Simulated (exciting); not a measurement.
# Core excitons at the S K edge of SiS2

How far do the exchange and direct terms reshape the S K edge of SiS2?

Program: exciting sodium. Level of theory: X-ray absorption, core-level Bethe-Salpeter equation, exchange and statically screened direct term, Tamm-Dancoff, all-electron LAPW+lo PBEsol. Results are calculated unless marked as measured.

### 1. The structure

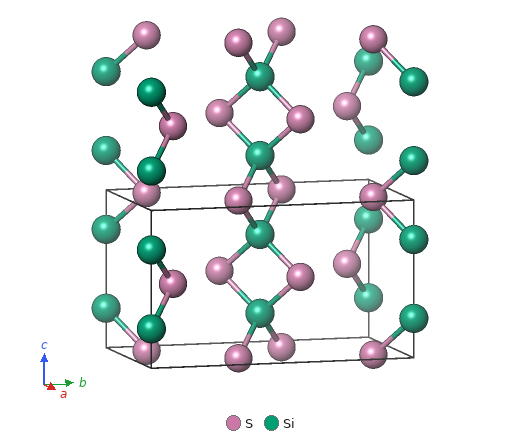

Start, viewed slightly off an axis; sulfur pink, silicon teal. 1×1×2 cells are drawn. This picture shows the conventional cell, with its axes. Some periodic images of atoms are drawn too.

As a file:

```
S Si
1.0
    -2.78200    4.77250    2.77600
     2.78200   -4.77250    2.77600
     2.78200    4.77250   -2.77600
S Si
4 2
Direct
  0.38180 0.70880 0.09060
  0.61820 0.29120 0.90940
  0.88180 0.79120 0.67300
  0.11820 0.20880 0.32700
  0.25000 0.25000 0.00000
  0.75000 0.75000 0.00000
```

Differences between curves are given as r.m.s. difference over r.m.s. height.

### 2. The self-consistent potential

The species files are the program's own, with muffin-tin radii set in the input.

input.xml

```
<input>
  <title>SiS2</title>
  <structure speciespath="." autormt="false" epslat="1.0e-5">
    <crystal>
      <basevect>-5.2572180777 9.0187179281 5.2458797210</basevect>
      <basevect>5.2572180777 -9.0187179281 5.2458797210</basevect>
      <basevect>5.2572180777 9.0187179281 -5.2458797210</basevect>
    </crystal>
    <species speciesfile="S.xml" rmt="1.670">
      <atom coord="0.3818000000 0.7088000000 0.0906000000"/>
      <atom coord="0.6182000000 0.2912000000 0.9094000000"/>
      <atom coord="0.8818000000 0.7912000000 0.6730000000"/>
      <atom coord="0.1182000000 0.2088000000 0.3270000000"/>
    </species>
    <species speciesfile="Si.xml" rmt="2.240">
      <atom coord="0.2500000000 0.2500000000 0.0000000000"/>
      <atom coord="0.7500000000 0.7500000000 0.0000000000"/>
    </species>
  </structure>
  <groundstate do="fromscratch" xctype="GGA_PBE_SOL" ngridk="3 3 3" rgkmax="7" gmaxvr="14" nempty="8" swidth="0.001" maxscl="100" epsengy="1e-5"/>
</input>
```

Command:

```sh
$ OMP_NUM_THREADS=1 mpirun -n 2 exciting
```

Numbers of over 12 decimals in the logs are rounded to 6 here.

Output:

```text
EXCITING SODIUM started
********************************************************************************
* Ground-state run starting from atomic densities                              *
********************************************************************************
+ Starting initialization                                                      +
[... lattice and species ...]
 Spin treatment                             :    spin-unpolarised
 Number of Bravais lattice symmetries       :       8
[...]
valence-band maximum at    6      0.6667  0.3333  0.3333
     conduction-band minimum at    8      0.6667  0.6667  0.3333
+ Self-consistent loop stopped                                                 +
 STATE.OUT is written
********************************************************************************
* Groundstate module stopped                                                   *
********************************************************************************
 Total time spent (seconds)                 :       193.27
| EXCITING SODIUM stopped                                                      =
[key lines of the parts left out:]
Total energy                               :     -2173.43049844
Fermi energy                               :         0.13036022
```

Wall time 3.2 min (2 MPI ranks of Arm Neoverse V1, shared host).

The mesh shows a gap of 2.87 eV. Core levels (Dirac, from the valence top):

| atom | level | energy (eV) |
| --- | --- | --- |
| S | 1s1/2 | -2394.3 |
| S | 2s1/2 | -204.2 |
| S | 2p1/2 | -150.1 |
| S | 2p3/2 | -148.8 |
| Si | 1s1/2 | -1777.0 |
| Si | 2s1/2 | -133.9 |
| Si | 2p1/2 | -90.6 |
| Si | 2p3/2 | -90.0 |

### 3. A richer basis for the empty states

Each species file gets more local orbitals, built from u and its energy derivative at 0.15 Ha and u at 0.9 Ha.

input.xml is that of step 2.

SPECIES.xml, added lines

```
<lo l="L">  <!-- L = 0, 1, 2 -->
  <wf matchingOrder="0" trialEnergy="0.1500" searchE="false"/>
  <wf matchingOrder="1" trialEnergy="0.1500" searchE="false"/>
  <wf matchingOrder="0" trialEnergy="0.9000" searchE="false"/>
</lo>
```

Command:

```sh
$ OMP_NUM_THREADS=1 mpirun -n 2 exciting
```

Output:

```text
EXCITING SODIUM started
********************************************************************************
* Ground-state run starting from atomic densities                              *
********************************************************************************
+ Starting initialization                                                      +
[... lattice and species ...]
 Spin treatment                             :    spin-unpolarised
 Number of Bravais lattice symmetries       :       8
[...]
valence-band maximum at    6      0.6667  0.3333  0.3333
     conduction-band minimum at    8      0.6667  0.6667  0.3333
+ Self-consistent loop stopped                                                 +
 STATE.OUT is written
********************************************************************************
* Groundstate module stopped                                                   *
********************************************************************************
 Total time spent (seconds)                 :       200.30
| EXCITING SODIUM stopped                                                      =
[key lines of the parts left out:]
Total energy                               :     -2173.43286711
Fermi energy                               :         0.13072186
```

Run time: 3.4 min. Hardware: 2 MPI ranks.

Against the first ground state the total energy moves by -11 meV an atom and the gap by 0.00 eV.

### 4. Screening, kernels and BSE for S atom 1

The absorber has 2 Si at 2.13 Å (bent, 81°, site symmetry m).

Edit input.xml of step 3 so:

```diff
@@ -19,3 +19,20 @@
   </structure>
-  <groundstate do="fromscratch" xctype="GGA_PBE_SOL" ngridk="3 3 3" rgkmax="7" gmaxvr="14" nempty="8" swidth="0.001" maxscl="100" epsengy="1e-5"/>
+  <groundstate do="skip" xctype="GGA_PBE_SOL" ngridk="3 3 3" rgkmax="7" gmaxvr="14" nempty="8" swidth="0.001" maxscl="100" epsengy="1e-5"/>
+  <xs xstype="BSE" ngridk="3 3 2" ngridq="3 3 2" vkloff="0.097 0.273 0.493" rgkmax="7" nempty="53" gqmax="3" lmaxapwwf="5" lmaxemat="2" broad="0.01654" tevout="true">
+    <energywindow intv="87.652 89.269" points="439"/>
+    <screening screentype="full" nempty="86"/>
+    <BSE xas="true" xasspecies="1" xasatom="1" xasedge="K" bsetype="singlet" nstlxas="1 49"/>
+    <qpointset>
+      <qpoint>0 0 0</qpoint>
+    </qpointset>
+    <plan>
+      <doonly task="xsgeneigvec"/>
+      <doonly task="writepmatxs"/>
+      <doonly task="scrgeneigvec"/>
+      <doonly task="scrwritepmat"/>
+      <doonly task="screen"/>
+      <doonly task="scrcoulint"/>
+      <doonly task="exccoulint"/>
+    </plan>
+  </xs>
 </input>
```

input.xml for the last start (plan only)

```
  <plan>
    <doonly task="bse"/>
  </plan>
```

Command:

```sh
$ OMP_NUM_THREADS=1 mpirun -n 2 exciting
$ OMP_NUM_THREADS=2 exciting
```

Output:

```text
| EXCITING SODIUM started for task xsgeneigvec ( 301)                          =
One-shot GS runs for BSE calculations
One-shot GS runs for k+qmt/2 grids
Info(xsgeneigvec): Generating eigenvectors for Q-point      1
Info(xsgeneigvec): Generation of eigenvectors finished
| EXCITING SODIUM started for task writepmatxs ( 320)                          =
Info(writepmatxs): Momentum matrix elements finished
| EXCITING SODIUM started for task scrgeneigvec ( 401)                         =
One-shot GS runs for BSE calculations
One-shot GS runs for k+qmt/2 grids
[...]
Info(setup_bse_block): Setting up RR part of hamiltonian
Info(setup_bse_block): Singlet spin state
Info(bse): Diagonalizing RR Hamiltonian (TDA)
Info(bse): Invoking Lapack routine ZHEEVR
      1764 eigen solutions found in the interval:
         i1=       1 i2=    1764
Info(bse): Writing excition energies and oscillator strengths to text file.
Info(makespectrum_dist): Making spectrum using formula for coupling with time reversed AR basis.
Info(makespectrum_dist): Using formalism for vanishing momentum transfer.
Info(writederived): Writing quantities derived from the macroscopic dielectric function.
Info(bselauncher): Spectrum finished for iqmt=  1
Info(bselauncher): All done for BSE type singlet
```

Run time: 35 min. Hardware: 2 MPI ranks.

Wall time by task: xsgeneigvec 34 s, writepmatxs 7.4 s, scrgeneigvec 34 s, scrwritepmat 6.9 s, screen 8 min, scrcoulint 11 min, exccoulint 14 min, bse 6 s.

The S K spectrum of S atom 1 (energy from the Kohn–Sham onset, core level to the lowest empty state found on the meshes used, 2397.13 eV; the ground-state mesh sets it, and the shifted mesh has its lowest transition 0.06 eV above it; Im ε scaled to the maximum of the singlet run; cut below the end of the band set):

| E (eV) | isotropic | ε ∥ a | ε ∥ b | ε ∥ c |
| --- | --- | --- | --- | --- |
| -6.0 | 0.02 | 0.02 | 0.02 | 0.04 |
| -5.0 | 0.04 | 0.03 | 0.02 | 0.06 |
| -4.0 | 0.06 | 0.04 | 0.04 | 0.11 |
| -3.0 | 0.16 | 0.08 | 0.07 | 0.33 |
| -2.0 | 0.83 | 0.21 | 0.18 | 2.12 |
| -1.0 | 0.86 | 1.05 | 0.86 | 0.66 |
| 0.0 | 0.79 | 0.88 | 1.05 | 0.44 |
| 1.0 | 0.62 | 0.46 | 0.54 | 0.87 |
| 2.0 | 0.39 | 0.32 | 0.36 | 0.50 |
| 3.0 | 0.35 | 0.38 | 0.34 | 0.32 |
| 4.0 | 0.42 | 0.50 | 0.40 | 0.35 |
| 5.0 | 0.43 | 0.49 | 0.47 | 0.33 |
| 6.0 | 0.32 | 0.35 | 0.40 | 0.22 |
| 7.0 | 0.30 | 0.31 | 0.37 | 0.21 |
| 8.0 | 0.30 | 0.29 | 0.32 | 0.29 |
| 9.0 | 0.25 | 0.22 | 0.24 | 0.30 |
| 10.0 | 0.26 | 0.20 | 0.25 | 0.33 |
| 11.0 | 0.27 | 0.27 | 0.26 | 0.28 |
| 12.0 | 0.29 | 0.32 | 0.30 | 0.24 |
| 13.0 | 0.30 | 0.32 | 0.31 | 0.27 |
| 14.0 | 0.27 | 0.29 | 0.26 | 0.26 |
| 15.0 | 0.23 | 0.26 | 0.20 | 0.24 |

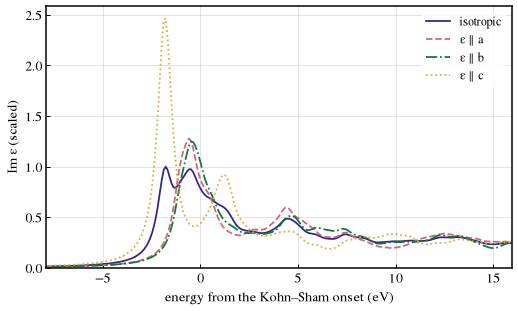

The S K edge of S atom 1.

Maxima (height): -1.8 eV (1.00), -0.6 eV (0.97), 4.4 eV (0.49), 7.4 eV (0.33) and 13.2 eV (0.30).

The Hamiltonian has 1764 rows. The lowest groups of eigenvalues and the brightest ones, on the scale above (the program counts from the shifted mesh's onset, 0.06 eV higher). Core spinors bring spin-forbidden partners, so dark means forbidden by spin or by symmetry, and the shifted mesh splits states that symmetry would keep together:

| energy (eV) | states within 10 meV | relative strength |
| --- | --- | --- |
| -1.815 | 2 | 1.00 |
| -1.025 | 2 | 0.37 |
| -0.662 | 2 | 0.17 |
| -0.509 | 2 | 0.33 |
| -0.407 | 2 | 0.16 |
| -0.364 | 2 | 0.031 |
| 0.560 | 2 | 0.095 |
| 1.468 | 2 | 0.057 |

### 5. Independent particles

Edit input.xml of step 4 so:

```diff
@@ -23,3 +23,3 @@
     <screening screentype="full" nempty="86"/>
-    <BSE xas="true" xasspecies="1" xasatom="1" xasedge="K" bsetype="singlet" nstlxas="1 49"/>
+    <BSE xas="true" xasspecies="1" xasatom="1" xasedge="K" bsetype="IP" nstlxas="1 49"/>
     <qpointset>
@@ -28,9 +28,3 @@
     <plan>
-      <doonly task="xsgeneigvec"/>
-      <doonly task="writepmatxs"/>
-      <doonly task="scrgeneigvec"/>
-      <doonly task="scrwritepmat"/>
-      <doonly task="screen"/>
-      <doonly task="scrcoulint"/>
-      <doonly task="exccoulint"/>
+      <doonly task="bse"/>
     </plan>
```

Command:

```sh
$ OMP_NUM_THREADS=2 exciting
```

Output:

```text
| EXCITING SODIUM started for task bse ( 445)                                  =
Info(bselauncher): Init time:    0.640687
Info(bselauncher): Setting up and diagonalizing BSE Hamiltonian.
Info(bselauncher): Using momentum transfer vectors from list :   1 to  1
Info(bselauncher): Distributing qmt-points over   1 processes.
Info(bselauncher): BSE type: IP
Info(bselauncher): Momentum transfer list index: iqmt=  1
Info(bselauncher): Momentum transfer: vqmtl=   0.000   0.000   0.000
Info(bse): Inspecting occupations...
Info(setranges_modxs): Number of non-reduced k-points:       18
[...]
highest unoccupied state:  65
  Opening gap with a scissor of:      0.000/H      0.000/eV
Info(select_transitions): Number of participating transitions:    1764
Info(bse): Selecting transitions...
Info(bse):bsegap (eV):  2397.190040
Info(bse): IP requested, nothing much to do
Info(bse): Writing excition energies and oscillator strengths to text file.
Info(makespectrum_dist): Making spectrum using formula for coupling with time reversed AR basis.
Info(makespectrum_dist): Using formalism for vanishing momentum transfer.
Info(writederived): Writing quantities derived from the macroscopic dielectric function.
Info(bselauncher): Spectrum finished for iqmt=  1
Info(bselauncher): All done for BSE type IP
```

It took 1.5 s on 2 threads.

Maxima (height): 1.8 eV (0.58), 3.3 eV (0.71), 5.7 eV (0.52), 9.1 eV (0.42) and 14.5 eV (0.41); 1 lower ones aren't listed. Against the singlet run the r.m.s. difference is 70 %. Moving the earlier curve by +3.5 eV leaves 31 %. The highest maximum lies at 3.3 eV (0.71), against -1.8 eV (1.00).

### 6. Exchange alone

Edit input.xml of step 5 so:

```diff
@@ -23,3 +23,3 @@
     <screening screentype="full" nempty="86"/>
-    <BSE xas="true" xasspecies="1" xasatom="1" xasedge="K" bsetype="IP" nstlxas="1 49"/>
+    <BSE xas="true" xasspecies="1" xasatom="1" xasedge="K" bsetype="RPA" nstlxas="1 49"/>
     <qpointset>
```

Command:

```sh
$ OMP_NUM_THREADS=2 exciting
```

Output:

```text
| EXCITING SODIUM started for task bse ( 445)                                  =
Info(bselauncher): Init time:    0.634781
Info(bselauncher): Setting up and diagonalizing BSE Hamiltonian.
Info(bselauncher): Using momentum transfer vectors from list :   1 to  1
Info(bselauncher): Distributing qmt-points over   1 processes.
Info(bselauncher): BSE type: RPA
Info(bselauncher): Momentum transfer list index: iqmt=  1
Info(bselauncher): Momentum transfer: vqmtl=   0.000   0.000   0.000
Info(bse): Inspecting occupations...
Info(setranges_modxs): Number of non-reduced k-points:       18
[...]
Info(setup_bse_block): Setting up RR part of hamiltonian
Info(setup_bse_block): Using RPA approximation
Info(bse): Diagonalizing RR Hamiltonian (TDA)
Info(bse): Invoking Lapack routine ZHEEVR
      1764 eigen solutions found in the interval:
         i1=       1 i2=    1764
Info(bse): Writing excition energies and oscillator strengths to text file.
Info(makespectrum_dist): Making spectrum using formula for coupling with time reversed AR basis.
Info(makespectrum_dist): Using formalism for vanishing momentum transfer.
Info(writederived): Writing quantities derived from the macroscopic dielectric function.
Info(bselauncher): Spectrum finished for iqmt=  1
Info(bselauncher): All done for BSE type RPA
```

Wall time 7.5 s (2 threads).

Maxima (height): 1.8 eV (0.58), 3.3 eV (0.71), 5.7 eV (0.52), 9.1 eV (0.42) and 14.5 eV (0.41); 1 lower ones aren't listed. The spectrum is that of the independent-particle run within 1 %.

### 7. Coarser mesh

Changed against the first singlet run: k mesh from 3×3×2 to 2×2×1.

Edit input.xml of step 6 so:

```diff
@@ -20,6 +20,6 @@
   <groundstate do="skip" xctype="GGA_PBE_SOL" ngridk="3 3 3" rgkmax="7" gmaxvr="14" nempty="8" swidth="0.001" maxscl="100" epsengy="1e-5"/>
-  <xs xstype="BSE" ngridk="3 3 2" ngridq="3 3 2" vkloff="0.097 0.273 0.493" rgkmax="7" nempty="53" gqmax="3" lmaxapwwf="5" lmaxemat="2" broad="0.01654" tevout="true">
+  <xs xstype="BSE" ngridk="2 2 1" ngridq="2 2 1" vkloff="0.097 0.273 0.493" rgkmax="7" nempty="53" gqmax="3" lmaxapwwf="5" lmaxemat="2" broad="0.01654" tevout="true">
     <energywindow intv="87.652 89.269" points="439"/>
     <screening screentype="full" nempty="86"/>
-    <BSE xas="true" xasspecies="1" xasatom="1" xasedge="K" bsetype="RPA" nstlxas="1 49"/>
+    <BSE xas="true" xasspecies="1" xasatom="1" xasedge="K" bsetype="singlet" nstlxas="1 49"/>
     <qpointset>
@@ -28,3 +28,9 @@
     <plan>
-      <doonly task="bse"/>
+      <doonly task="xsgeneigvec"/>
+      <doonly task="writepmatxs"/>
+      <doonly task="scrgeneigvec"/>
+      <doonly task="scrwritepmat"/>
+      <doonly task="screen"/>
+      <doonly task="scrcoulint"/>
+      <doonly task="exccoulint"/>
     </plan>
```

input.xml for the last start (plan only)

```
  <plan>
    <doonly task="bse"/>
  </plan>
```

Command:

```sh
$ OMP_NUM_THREADS=1 mpirun -n 2 exciting
$ OMP_NUM_THREADS=2 exciting
```

Output:

```text
| EXCITING SODIUM started for task xsgeneigvec ( 301)                          =
One-shot GS runs for BSE calculations
One-shot GS runs for k+qmt/2 grids
Info(xsgeneigvec): Generating eigenvectors for Q-point      1
Info(xsgeneigvec): Generation of eigenvectors finished
| EXCITING SODIUM started for task writepmatxs ( 320)                          =
Info(writepmatxs): Momentum matrix elements finished
| EXCITING SODIUM started for task scrgeneigvec ( 401)                         =
One-shot GS runs for BSE calculations
One-shot GS runs for k+qmt/2 grids
[...]
Info(setup_bse_block): Setting up RR part of hamiltonian
Info(setup_bse_block): Singlet spin state
Info(bse): Diagonalizing RR Hamiltonian (TDA)
Info(bse): Invoking Lapack routine ZHEEVR
       392 eigen solutions found in the interval:
         i1=       1 i2=     392
Info(bse): Writing excition energies and oscillator strengths to text file.
Info(makespectrum_dist): Making spectrum using formula for coupling with time reversed AR basis.
Info(makespectrum_dist): Using formalism for vanishing momentum transfer.
Info(writederived): Writing quantities derived from the macroscopic dielectric function.
Info(bselauncher): Spectrum finished for iqmt=  1
Info(bselauncher): All done for BSE type singlet
```

Run time: 5.5 min. Hardware: 2 MPI ranks.

Wall time by task: xsgeneigvec 10 s, writepmatxs 4.3 s, scrgeneigvec 9.6 s, scrwritepmat 4.2 s, screen 53 s, scrcoulint 51 s, exccoulint 3.3 min, bse 0.81 s.

These settings are cheaper. Against the singlet run the r.m.s. difference is 8 %. The highest maximum lies at -0.5 eV (1.04), against -1.8 eV (1.00). The first bright state moves from -1.81 to -1.85 eV. The lowest bare transition of this run lies at -0.02 eV, against 0.06. A coarse mesh samples few band energies, and it inflates the long-range part of the attraction.

| E (eV) | first run | this run |
| --- | --- | --- |
| -6.0 | 0.02 | 0.02 |
| -5.0 | 0.04 | 0.04 |
| -4.0 | 0.06 | 0.06 |
| -3.0 | 0.16 | 0.16 |
| -2.0 | 0.83 | 0.82 |
| -1.0 | 0.86 | 0.85 |
| 0.0 | 0.79 | 0.86 |
| 1.0 | 0.62 | 0.63 |
| 2.0 | 0.39 | 0.39 |
| 3.0 | 0.35 | 0.34 |
| 4.0 | 0.42 | 0.36 |
| 5.0 | 0.43 | 0.38 |
| 6.0 | 0.32 | 0.40 |
| 7.0 | 0.30 | 0.35 |
| 8.0 | 0.30 | 0.31 |
| 9.0 | 0.25 | 0.19 |
| 10.0 | 0.26 | 0.25 |
| 11.0 | 0.27 | 0.26 |
| 12.0 | 0.29 | 0.31 |
| 13.0 | 0.30 | 0.34 |
| 14.0 | 0.27 | 0.28 |
| 15.0 | 0.23 | 0.27 |

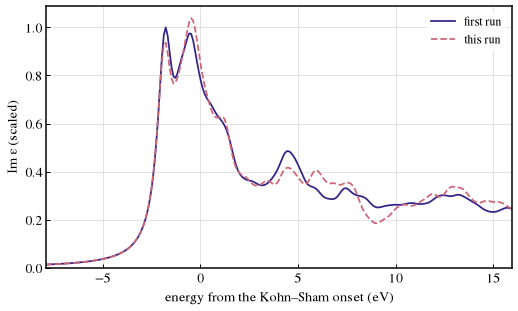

This run beside the first singlet run.

### 8. From independent particles to the full kernel

| level | curve passes 0.15 (eV) | highest maximum (eV) | its height |
| --- | --- | --- | --- |
| IP | -0.2 | 3.3 | 0.71 |
| RPA | -0.2 | 3.3 | 0.71 |
| singlet | -3.0 | -1.8 | 1.00 |

| E (eV) | IP | RPA | singlet |
| --- | --- | --- | --- |
| -6.0 | 0.01 | 0.01 | 0.02 |
| -5.0 | 0.01 | 0.01 | 0.04 |
| -4.0 | 0.01 | 0.01 | 0.06 |
| -3.0 | 0.02 | 0.02 | 0.16 |
| -2.0 | 0.03 | 0.03 | 0.83 |
| -1.0 | 0.06 | 0.06 | 0.86 |
| 0.0 | 0.22 | 0.21 | 0.79 |
| 1.0 | 0.42 | 0.42 | 0.62 |
| 2.0 | 0.56 | 0.56 | 0.39 |
| 3.0 | 0.64 | 0.64 | 0.35 |
| 4.0 | 0.54 | 0.54 | 0.42 |
| 5.0 | 0.41 | 0.41 | 0.43 |
| 6.0 | 0.50 | 0.50 | 0.32 |
| 7.0 | 0.37 | 0.37 | 0.30 |
| 8.0 | 0.36 | 0.36 | 0.30 |
| 9.0 | 0.42 | 0.42 | 0.25 |
| 10.0 | 0.31 | 0.31 | 0.26 |
| 11.0 | 0.32 | 0.32 | 0.27 |
| 12.0 | 0.32 | 0.32 | 0.29 |
| 13.0 | 0.35 | 0.35 | 0.30 |
| 14.0 | 0.40 | 0.40 | 0.27 |
| 15.0 | 0.39 | 0.39 | 0.23 |

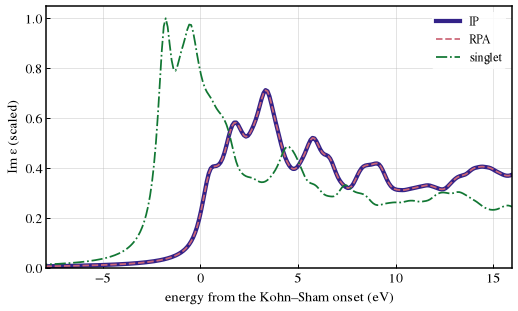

The spectrum at each level.

### 9. Results

```
absorber and edge   : S K, atom 1
surroundings        : 2 Si at 2.13 Å (bent, 81°, site symmetry m)
first bright state  : -1.81 eV from the Kohn–Sham onset, on this mesh
highest maximum     : -1.8 eV
cost of the BSE run : 35 min on 2 MPI ranks of Arm Neoverse V1, shared host; the last task ran on as many threads
```

Is a core exciton bound? Yes on this mesh: the first bright state (over 5 % of the brightest) lies at -1.81 eV from the Kohn–Sham onset and at -1.88 eV from the lowest bare transition of its own mesh. Exchange alone changes the independent-particle spectrum by 0.1 % r.m.s. A mesh of 18 points doesn't converge binding energies, and fine structure above the first lines is partly noise of the mesh. The kernel cutoff is low for a compact core orbital, so the effect of exchange is a lower bound. The zero comes from the unshifted 3×3×3 ground-state mesh; it is exact only where the band minimum lies on that mesh. The Kohn–Sham onset, 2397 eV, is no photon energy (tabulated edge of the element: 2472 eV): the scale needs a rigid shift. No quasiparticle correction widens the gap or stretches the bands. Vibrations and energy-dependent lifetimes are left out. The structure is a published determination, not relaxed.

[Banner, clock and machine lines of the logs are left out without a mark of their own.]

[Logs are printed without paths, hosts, clocks, repeated set-up lines and the standing remarks that a program may print on its own settings, such as how far it seeks lower states.]

[Hosts, paths, dates, database ids (printed as entryN), source tags and the programs' standing remarks are cut or masked in the printed files.]
